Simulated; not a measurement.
# NaNiO₂: spin-wave dispersion

NaNiO₂ (space group C2/m, No. 12); a = 5.330 Å, b = 2.860 Å, c = 5.590 Å and β = 110.5°. Magnons computed with PBEsol with a Hubbard term (U − J = 6.0 eV on Ni, a chosen value on which the result depends), from exchange couplings between the atomic moments.

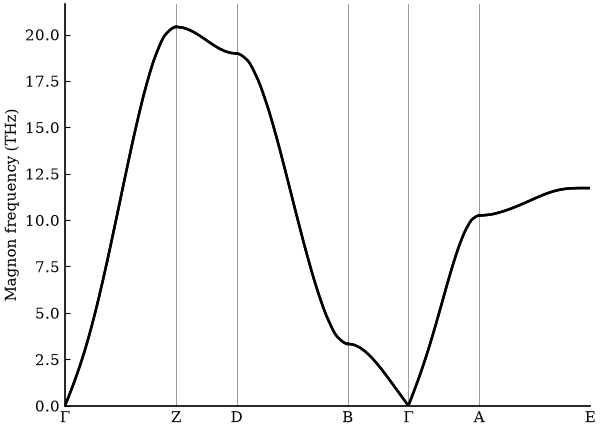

The order computed is antiferromagnetic, with moments of 1.15 μB on Ni. It is the lowest of the few orders that were tried for this material, which needn't be the order found in nature. Two branches, one for each magnetic atom of the cell and coinciding, reach up to 20.41 THz, at Z. From Γ towards Z the energy starts out roughly in proportion to the wavevector, as it should in an antiferromagnet. The path runs in the Brillouin zone of the magnetic cell, which is smaller than that of the crystal. Spin–orbit coupling, which would open a small gap at Γ, is left out.

Run time: 44 min on 4 threads of Arm Neoverse V2, shared host (SCF, exchange couplings and bands, from a saved state, PBEsol+U, spin-polarised, NaNiO2, 8 atoms, k-mesh 6×12×6, cutoff 420 eV). The earlier runs whose files it reads are not counted.
